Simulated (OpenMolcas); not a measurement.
Multiconfigurational calculation for Rh⁵⁺

System: Rh⁵⁺.
Method: state-averaged SS-CASPT2, IPEA shift 0.2, sigma2 shift 0.05 hartree, closed shells 4s 4p correlated, active space 4 electrons in the shell 4d, basis ANO-R3, X2C scalar Hamiltonian, spin-orbit coupling by RASSI with atomic mean-field integrals (OpenMolcas).

**Input**
```
&GATEWAY
Coord
1

Rh 0.0 0.0 0.0
Basis=ANO-R3
Group=XYZ
NoMove
AngMom=0.0 0.0 0.0
AMFI
&SEWARD
&RASSCF
FileOrb=start.orb
Symmetry=1
Spin=5
nActEl=4 0 0
Inactive=9 9
Ras2=5 0
CIRoot=5 5 1
SDav=5
CIMx=300
Iter=120 100
PrWF=0.3
OrbListing=Nothing
MaxOrb=0
Atom
>>> COPY $Project.JobIph JOB001
&RASSCF
FileOrb=start.orb
Symmetry=1
Spin=3
nActEl=4 0 0
Inactive=9 9
Ras2=5 0
CIRoot=45 45 1
SDav=45
CIMx=300
Iter=120 100
PrWF=0.3
OrbListing=Nothing
MaxOrb=0
Atom
CIOnly
>>> COPY $Project.JobIph JOB002
&RASSCF
FileOrb=start.orb
Symmetry=1
Spin=1
nActEl=4 0 0
Inactive=9 9
Ras2=5 0
CIRoot=50 50 1
SDav=50
CIMx=300
Iter=120 100
PrWF=0.3
OrbListing=Nothing
MaxOrb=0
Atom
CIOnly
>>> COPY $Project.JobIph JOB003
&RASSI
NrOfJobIphs=3 5 35 35
1 2 3 4 5
1 2 3 4 5 6 7 8 9 10 11 12 13 14 15 16 17 18 19 20 21 22 23 24 25 26 27
28 29 30 31 32 33 34 35
1 2 3 4 5 6 7 8 9 10 11 12 13 14 15 16 17 18 19 20 21 22 23 24 25 26 27
28 29 30 31 32 33 34 35
IphNames
JOB001
JOB002
JOB003
EJob
SpinOrbit
DIPRint=1.0
SOCoupling=1000.0
Subsets=2
MEES
Property=10
'ANGMOM' 1 'ANGMOM' 2 'ANGMOM' 3 'MLTPL  1' 1 'MLTPL  1' 2 'MLTPL  1' 3
'AMFI' 1 'AMFI' 2 'AMFI' 3 'MLTPL  2' 6
SOProperty=3
'ANGMOM' 1 'ANGMOM' 2 'ANGMOM' 3
>>> COPY JOB001 $Project.JobIph
&CASPT2
Multistate=5 1 2 3 4 5
NoMult
Frozen=8 6
IPEA=0.2
Sig2=0.05
MaxIter=60
WThr=0.0 0.3 0.05
PrWF=0.5
NoMix
>>> COPY JOB002 $Project.JobIph
&CASPT2
Multistate=35 1 2 3 4 5 6 7 8 9 10 11 12 13 14 15 16 17 18 19 20 21 22
23 24 25 26 27 28 29 30 31 32 33 34 35
NoMult
Frozen=8 6
IPEA=0.2
Sig2=0.05
MaxIter=60
WThr=0.0 0.3 0.05
PrWF=0.5
NoMix
>>> COPY JOB003 $Project.JobIph
&CASPT2
Multistate=35 1 2 3 4 5 6 7 8 9 10 11 12 13 14 15 16 17 18 19 20 21 22
23 24 25 26 27 28 29 30 31 32 33 34 35
NoMult
Frozen=8 6
IPEA=0.2
Sig2=0.05
MaxIter=60
WThr=0.0 0.3 0.05
PrWF=0.5
NoMix
```

The file start.orb holds starting orbitals from an earlier step. A driver script formed the levels outside the program, from RASSI's spin-orbit matrix and the CASPT2 energies (for multi-state variants, the effective Hamiltonian), averaged over the components of each term or state. The log and the time are those of the CASPT2 step.

Command:
```bash
OMP_NUM_THREADS=1 MOLCAS_MEM=2252 MOLCAS_PROJECT=a pymolcas a.inp > a.log  # once for each step of the input, in one work folder
```

**The program's output (extracts)**
```
--- CASPT2 ---
Orbital specifications:
      -----------------------

      Symmetry species                           1   2
                                                ag  au
      Frozen orbitals                            8   6
      Inactive orbitals                          1   3
      Active orbitals                            5   0
      Secondary orbitals                        37  41
      Deleted orbitals                           0   0
      Number of basis functions                 51  50
Type of calculation                        SS-CASPT2
      Fock operator                              state-specific
      IPEA shift                                 0.20
      Real shift                                 0.00
      Imaginary shift                            0.00
      Sigma^2 regularizer                        0.05
      The input orbitals will be transformed to quasi-canonical
Reference energy:       -4775.4321276826
      E2 (Non-variational):      -0.3838591024
      Shift correction:           0.0000000040
      E2 (Variational):          -0.3838590984
      Total energy:           -4775.8159867810
      Residual norm:              0.0000000631
      Reference weight:           0.94987
      Contributions to the CASPT2 correlation energy
      Active & Virtual Only:         -0.0435114194
      One Inactive Excited:          -0.1965373256
      Two Inactive Excited:          -0.1438103574
Reference energy:       -4775.4321276826
      E2 (Non-variational):      -0.3838401561
      Shift correction:           0.0000000038
      E2 (Variational):          -0.3838401523
      Total energy:           -4775.8159678349
      Residual norm:              0.0000000616
      Reference weight:           0.94988
      Contributions to the CASPT2 correlation energy
      Active & Virtual Only:         -0.0435112175
      One Inactive Excited:          -0.1965176608
      Two Inactive Excited:          -0.1438112779
::    CASPT2 Root  1     Total energy:  -4775.81598678
::    CASPT2 Root  2     Total energy:  -4775.81596783
::    CASPT2 Root  3     Total energy:  -4775.81598833
::    CASPT2 Root  4     Total energy:  -4775.81599766
::    CASPT2 Root  5     Total energy:  -4775.81596970
--- CASPT2 ---
Orbital specifications:
      -----------------------

      Symmetry species                           1   2
                                                ag  au
      Frozen orbitals                            8   6
      Inactive orbitals                          1   3
      Active orbitals                            5   0
      Secondary orbitals                        37  41
      Deleted orbitals                           0   0
      Number of basis functions                 51  50
Type of calculation                        SS-CASPT2
      Fock operator                              state-specific
      IPEA shift                                 0.20
      Real shift                                 0.00
      Imaginary shift                            0.00
      Sigma^2 regularizer                        0.05
      The input orbitals will be transformed to quasi-canonical
Reference energy:       -4775.3343332740
      E2 (Non-variational):      -0.3956559217
      Shift correction:           0.0000000033
      E2 (Variational):          -0.3956559184
      Total energy:           -4775.7299891924
      Residual norm:              0.0000000659
      Reference weight:           0.94761
      Contributions to the CASPT2 correlation energy
      Active & Virtual Only:         -0.0473630850
      One Inactive Excited:          -0.2091254960
      Two Inactive Excited:          -0.1391673407
Reference energy:       -4775.3343332740
      E2 (Non-variational):      -0.3955943937
      Shift correction:           0.0000000029
      E2 (Variational):          -0.3955943908
      Total energy:           -4775.7299276649
      Residual norm:              0.0000000556
      Reference weight:           0.94767
      Contributions to the CASPT2 correlation energy
      Active & Virtual Only:         -0.0472855469
      One Inactive Excited:          -0.2090934581
      Two Inactive Excited:          -0.1392153887
::    CASPT2 Root  1     Total energy:  -4775.72998919
::    CASPT2 Root  2     Total energy:  -4775.72992766
::    CASPT2 Root  3     Total energy:  -4775.72992114
::    CASPT2 Root  4     Total energy:  -4775.73006628
::    CASPT2 Root  5     Total energy:  -4775.72999982
::    CASPT2 Root  6     Total energy:  -4775.72992911
::    CASPT2 Root  7     Total energy:  -4775.72994648
::    CASPT2 Root  8     Total energy:  -4775.72986521
::    CASPT2 Root  9     Total energy:  -4775.72992498
::    CASPT2 Root 10     Total energy:  -4775.72993234
::    CASPT2 Root 11     Total energy:  -4775.72985934
::    CASPT2 Root 12     Total energy:  -4775.72417446
::    CASPT2 Root 13     Total energy:  -4775.72417332
::    CASPT2 Root 14     Total energy:  -4775.72417550
::    CASPT2 Root 15     Total energy:  -4775.72094425
::    CASPT2 Root 16     Total energy:  -4775.72122403
::    CASPT2 Root 17     Total energy:  -4775.72135703
::    CASPT2 Root 18     Total energy:  -4775.72122161
::    CASPT2 Root 19     Total energy:  -4775.72098201
::    CASPT2 Root 20     Total energy:  -4775.72080341
::    CASPT2 Root 21     Total energy:  -4775.72106929
::    CASPT2 Root 22     Total energy:  -4775.71249724
::    CASPT2 Root 23     Total energy:  -4775.71252106
::    CASPT2 Root 24     Total energy:  -4775.71259001
::    CASPT2 Root 25     Total energy:  -4775.71247356
::    CASPT2 Root 26     Total energy:  -4775.71265718
::    CASPT2 Root 27     Total energy:  -4775.71252974
::    CASPT2 Root 28     Total energy:  -4775.71250984
::    CASPT2 Root 29     Total energy:  -4775.71254780
::    CASPT2 Root 30     Total energy:  -4775.71253832
--- CASPT2 ---
Orbital specifications:
      -----------------------

      Symmetry species                           1   2
                                                ag  au
      Frozen orbitals                            8   6
      Inactive orbitals                          1   3
      Active orbitals                            5   0
      Secondary orbitals                        37  41
      Deleted orbitals                           0   0
      Number of basis functions                 51  50
Type of calculation                        SS-CASPT2
      Fock operator                              state-specific
      IPEA shift                                 0.20
      Real shift                                 0.00
      Imaginary shift                            0.00
      Sigma^2 regularizer                        0.05
      The input orbitals will be transformed to quasi-canonical
Reference energy:       -4775.2854360697
      E2 (Non-variational):      -0.4006979683
      Shift correction:           0.0000000035
      E2 (Variational):          -0.4006979648
      Total energy:           -4775.6861340345
      Residual norm:              0.0000000586
      Reference weight:           0.94687
      Contributions to the CASPT2 correlation energy
      Active & Virtual Only:         -0.0487126789
      One Inactive Excited:          -0.2156482749
      Two Inactive Excited:          -0.1363370145
Reference energy:       -4775.2854360697
      E2 (Non-variational):      -0.4011943798
      Shift correction:           0.0000000038
      E2 (Variational):          -0.4011943760
      Total energy:           -4775.6866304457
      Residual norm:              0.0000000626
      Reference weight:           0.94672
      Contributions to the CASPT2 correlation energy
      Active & Virtual Only:         -0.0488170881
      One Inactive Excited:          -0.2158174291
      Two Inactive Excited:          -0.1365598626
::    CASPT2 Root  1     Total energy:  -4775.68613403
::    CASPT2 Root  2     Total energy:  -4775.68663045
::    CASPT2 Root  3     Total energy:  -4775.68633520
::    CASPT2 Root  4     Total energy:  -4775.68615116
::    CASPT2 Root  5     Total energy:  -4775.68648701
::    CASPT2 Root  6     Total energy:  -4775.68641573
::    CASPT2 Root  7     Total energy:  -4775.68603650
::    CASPT2 Root  8     Total energy:  -4775.68696585
::    CASPT2 Root  9     Total energy:  -4775.68595429
::    CASPT2 Root 10     Total energy:  -4775.68603181
::    CASPT2 Root 11     Total energy:  -4775.68666819
::    CASPT2 Root 12     Total energy:  -4775.68620237
::    CASPT2 Root 13     Total energy:  -4775.68635144
::    CASPT2 Root 14     Total energy:  -4775.68232443
::    CASPT2 Root 15     Total energy:  -4775.68264075
::    CASPT2 Root 16     Total energy:  -4775.68256672
::    CASPT2 Root 17     Total energy:  -4775.68208561
::    CASPT2 Root 18     Total energy:  -4775.68251588
::    CASPT2 Root 19     Total energy:  -4775.68250114
::    CASPT2 Root 20     Total energy:  -4775.68293718
::    CASPT2 Root 21     Total energy:  -4775.68250898
::    CASPT2 Root 22     Total energy:  -4775.68206728
::    CASPT2 Root 23     Total energy:  -4775.66817421
::    CASPT2 Root 24     Total energy:  -4775.65247796
::    CASPT2 Root 25     Total energy:  -4775.65234571
::    CASPT2 Root 26     Total energy:  -4775.65241537
::    CASPT2 Root 27     Total energy:  -4775.65233076
::    CASPT2 Root 28     Total energy:  -4775.65245433
::    CASPT2 Root 29     Total energy:  -4775.63335771
::    CASPT2 Root 30     Total energy:  -4775.63364456
```

**Spin-orbit levels, grouped by J and assigned**

```csv
Configuration,Level,E (eV),LS purity (%),Landé g
4d⁴,⁵D₀,0,96,–
4d⁴,⁵D₁,0.08016,98,1.500
4d⁴,⁵D₂,0.2098,99,1.499
4d⁴,⁵D₃,0.3672,99,1.497
4d⁴,⁵D₄,0.5440,97,1.495
4d⁴,³P₀,2.247,90,–
4d⁴,³H₄,2.453,78,0.865
4d⁴,³P₁,2.634,96,1.480
4d⁴,³H₅,2.637,89,1.052
4d⁴,³F₃,2.781,56,0.944
4d⁴,³H₆,2.790,95,1.159
4d⁴,³F₂,2.844,96,0.681
4d⁴,³F₄,2.927,63,1.142
4d⁴,³P₂,3.137,91,1.471
4d⁴,³G₃,3.245,57,0.895
4d⁴,³G₄,3.306,68,1.081
4d⁴,³G₅,3.424,89,1.182
4d⁴,³D₃,3.826,98,1.328
4d⁴,³D₂,3.902,85,1.172
4d⁴,³D₁,3.950,98,0.521
4d⁴,¹I₆,3.984,95,1.008
4d⁴,¹G₄,4.261,81,1.019
4d⁴,¹S₀,4.570,94,–
4d⁴,¹D₂,4.996,90,1.012
4d⁴,¹F₃,5.412,98,1.003
```

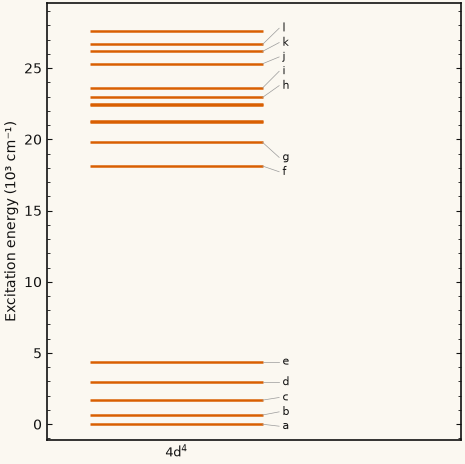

**Figure 1.** The lowest computed levels of Rh⁵⁺ (rhodium, Z = 45), 12 of them lettered. a: 4d⁴ ⁵D₀ at 0; b: 4d⁴ ⁵D₁ at 647 cm⁻¹; c: 4d⁴ ⁵D₂ at 1,690 cm⁻¹; d: 4d⁴ ⁵D₃ at 2,960 cm⁻¹; e: 4d⁴ ⁵D₄ at 4,390 cm⁻¹; f: 4d⁴ ³P₀ at 18,100 cm⁻¹; g: 4d⁴ ³H₄ at 19,800 cm⁻¹; h: 4d⁴ ³F₂ at 22,900 cm⁻¹; i: 4d⁴ ³F₄ at 23,600 cm⁻¹; j: 4d⁴ ³P₂ at 25,300 cm⁻¹; k: 4d⁴ ³G₃ at 26,200 cm⁻¹; l: 4d⁴ ³G₄ at 26,700 cm⁻¹.

**Summary**

| quantity | value |
| --- | --- |
| outcome | converged; degenerate states are split by up to 250 cm⁻¹ |
| lowest level | 4d⁴ ⁵D₀ |
| first excited level | 4d⁴ ⁵D₁, 647 cm⁻¹ |
| energy of the lowest spin-free term | −4775.81598 hartree |
| energy of the lowest spin-orbit level | −4775.83073 hartree |
| CASPT2 correlation energy | −0.3839 hartree |
| largest spread among components of a term | 249.6 cm⁻¹ |
| lowest reference weight | 0.942 |
| hardware | 1 thread of Arm Neoverse V1, 24 GiB of memory available, shared host |
| wall time | 28 s |

**Remarks**

The components of ¹F, which symmetry makes degenerate, are split by 250 cm⁻¹ in CASPT2, and those of 3 more by over 50 cm⁻¹. This is an artefact; the levels of such states rest on averages and are uncertain by about as much. Limits: only configurations of the active space are included; spin-free states above about 56,000 cm⁻¹ are left out of the spin-orbit step.
